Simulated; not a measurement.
```yaml
crystal:
  lattice:
    - [3.90022, 0.00000, 0.00000]
    - [0.00000, 3.90022, 0.00000]
    - [0.00000, 0.00000, 3.90022]
  atoms:
    - { symbol: Au, position: [0.00000, 0.00000, 0.00000] }
    - { symbol: Au, position: [0.50000, 0.50000, 0.00000] }
    - { symbol: Au, position: [0.50000, 0.00000, 0.50000] }
    - { symbol: Au, position: [0.00000, 0.50000, 0.50000] }
```

Space group Fm-3m; computed pressure about 45 GPa in this cell.

These are results of an electronic-structure code, the program Kohn-Sham DFT of a periodic cell, PBE, spin-orbit coupling, built-in PAW, not measurements.

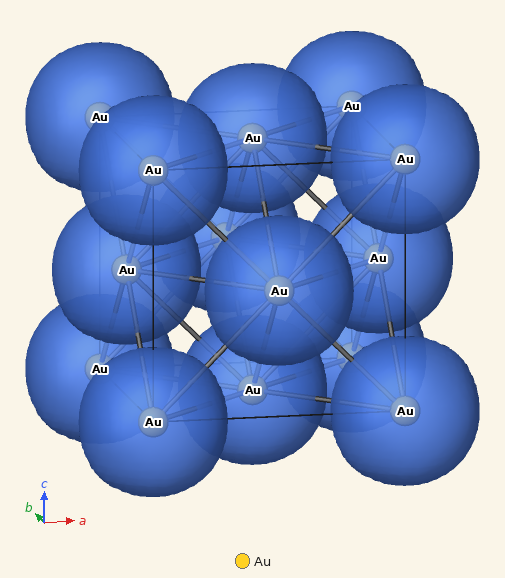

Au. Isosurface of the valence electron density at 0.5 e/Å³ (blue), seen slightly off an axis. Sticks mark near contacts.

In a PAW calculation such maps are meaningful between the atoms, not at the nuclei.

> Which contacts does the surface bridge?

At this value the density breaks into separate islands; it holds about 85 % of the electrons treated as valence (semicore included). It bridges none of the near contacts. It is pinched off along the shortest Au–Au (2.76 Å) contacts. On the grid the lowest density along these lines, outside the cores, is 0.37 e/Å³ (Au–Au, 2.76 Å).

> Metal or insulator at this level of theory?

It is metallic or semimetallic at this level of theory: no gap opens.

Cost: the PBE single point with spin-orbit coupling behind this took 5.8 s of wall time on one thread of Arm Neoverse V1, with a peak memory of 0.32 GiB. Launch command: `dft run input.yaml --threads 1 --pin off --max-ram 2560MiB --backend cpu --events-out ev --progress --plain --runs-dir out`. The host was shared, so the time is rough. The program was a development build.
